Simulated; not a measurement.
## Single-point calculation of YbMn₂As₂ (part 1 of 3)

YbMn₂As₂ (5 atoms in the cell), computed with DFT PBEsol, scalar-relativistic, plane waves, PAW, spin-polarised.

The structure derives from an entry of the Crystallography Open Database. Figures and captions count atoms from 1; the log counts them from 0 in places.

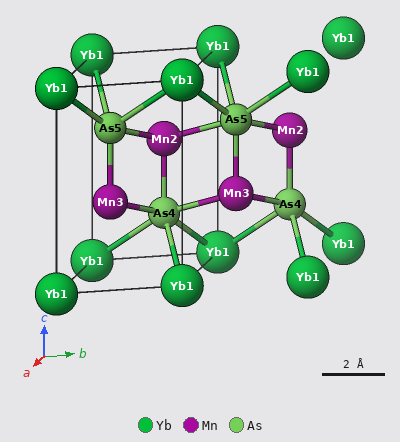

The structure (ball-and-stick view of the cell of the calculation, repeated 1 × 2 × 1, seen slightly off an axis; atoms are numbered from 1 in the order of the input). An atom can appear more than once, as a periodic image. Near neighbours in the periodic cell (some may lie outside the picture): Yb has 6 As at 3.05 Å; Mn has 4 As at 2.52 to 2.59 Å; As has 4 Mn at 2.52 to 2.59 Å and 3 Yb at 3.05 Å.

Summary:

```json
{"quantity": "outcome", "value": "converged"}
{"quantity": "space group (tolerance 0.01 Å)", "value": "P-3m1 (164)"}
{"quantity": "electrons treated", "value": "84"}
{"quantity": "free energy", "value": "−31041.6782 eV"}
{"quantity": "Fermi energy", "value": "11.244 eV"}
{"quantity": "gap on the k-point mesh", "value": "none (metallic)"}
{"quantity": "net moment of the cell", "value": "7.28 μB"}
{"quantity": "integrated absolute moment", "value": "7.73 μB"}
{"quantity": "pressure", "value": "−8.94 GPa"}
{"quantity": "largest force (length of the vector)", "value": "0.168 eV/Å"}
{"quantity": "hardware", "value": "8 threads of Intel Xeon (Granite Rapids), 32 GiB of memory available, shared host"}
{"quantity": "wall time", "value": "4.9 s (CPU time 30 s)"}
{"quantity": "peak memory", "value": "0.8 GiB"}
```

The electronic state found may not be the lowest one. The cell is under a tension of 8.9 GPa at this level, so it is not at its equilibrium volume.

The input:
```yaml
crystal:
  lattice:
    - [4.24003812, 0.0, 0.0]
    - [-2.12001906, 3.67198073, 0.0]
    - [0.0, 0.0, 6.98713574]
  atoms:
    - { symbol: Yb, position: [0.0, 0.0, 0.0] }
    - { symbol: Mn, position: [0.3333333333, 0.6666666667, 0.62], spin: 3.5 }
    - { symbol: Mn, position: [0.6666666667, 0.3333333333, 0.38], spin: 3.5 }
    - { symbol: As, position: [0.3333333333, 0.6666666667, 0.26] }
    - { symbol: As, position: [0.6666666667, 0.3333333333, 0.74] }
basis:
  ecutwfc: 420
kpoints:
  mp_grid: { grid: [6, 6, 4] }
hamiltonian:
  xc: pbesol
scf:
  occupations: { method: gaussian, width: 0.1 }
  lower_state_search: "off"
output:
  forces: true
  stress: true
  eigenvalues: true
  populations: true
  hubbard: { sites: [{ species: Yb, l: f }] }
magnetization:
  spin_polarized: true
```

Launch command:
```bash
dft run input.yaml --threads 8 --pin off --max-ram 14336MiB --backend cpu --events-out ev --progress --plain --runs-dir out
```

Log:
```
Yb: projections on atomic orbitals take those of the free atom [Kr 4d10] 4f14 5s2 5p6 5d0 6s2, of charge +0.00 (hamiltonian.pseudopotentials.projection_atoms); the dataset's partial waves leave at most 1.5e-4 of an orbital's norm unspanned inside its sphere
Engine: dft, x86_64-unknown-linux-gnu
Pseudopotentials: kind: paw
Pseudopotential: Yb, paw, valence charge 24, recommended cutoff 420 eV (normal), Yb.paw
Pseudopotential: Mn, paw, valence charge 15, recommended cutoff 420 eV (normal), Mn.paw
Pseudopotential: As, paw, valence charge 15, recommended cutoff 420 eV (normal), As.paw
Functional definition: PBEsol
  exchange = pbesol_x
  correlation = pbesol_c
Crystal: 5 atoms, lattice volume = 108.785 Å³
Basis set: ecut = 420 eV, 2105 PW (Γ), exchange–correlation on 60×60×96 points (8 copies of the dense FFT grid, shifted against one another)
Bands: 55, of which v1, the nominal top of the filled ones, is band 42 counted from 1 (41 counted from 0)
Symmetry: 12 space group operations
Space group: P-3m1 (ITA 164), of the structure as read, at distance tolerance 4.8e-5 Å
Magnetic group: BNS 164.85 (UNI 1315), of the structure as read, at distance tolerance 4.8e-5 Å
k-points: 24 of 144
Non-local potential: Yb, projectors of the file, l = 0: 3, l = 1: 2, l = 2: 2, l = 3: 3
Non-local potential: Mn, projectors of the file, l = 0: 3, l = 1: 2, l = 2: 3, l = 3: 1
Non-local potential: As, projectors of the file, l = 0: 2, l = 1: 2, l = 2: 3, l = 3: 1
PAW form: soft (Blöchl's): semilocal exchange-correlation on the pseudo side does not see the compensation charge
PAW frozen core: Yb, regenerated for the run's functional, and the local potential with it (the file was generated under x = pbe(κ = 0.804, μ = 0.2195149727645171), c = pbe(β = 0.06672455060314922))
PAW frozen core: Mn, regenerated for the run's functional, and the local potential with it (the file was generated under x = pbe(κ = 0.804, μ = 0.2195149727645171), c = pbe(β = 0.06672455060314922))
PAW frozen core: As, regenerated for the run's functional, and the local potential with it (the file was generated under x = pbe(κ = 0.804, μ = 0.2195149727645171), c = pbe(β = 0.06672455060314922))
PAW one-centre angular grid: Yb, 590 points (default); XC on 64 Gauss nodes
PAW one-centre angular grid: Mn, 590 points (default); XC on 64 Gauss nodes
PAW one-centre angular grid: As, 590 points (default); XC on 64 Gauss nodes
Initial density: superposition of atomic densities (chi_scale 0.1, normalization cell)
Starting moments: Σ|m| = 7 μB on 2 of 5 sites
Initial wavefunctions: pseudopotential atomic-orbital guess
Functional: x = pbesol(κ = 0.804, μ = 0.12345679012345678), c = pbesol(β = 0.046)
```
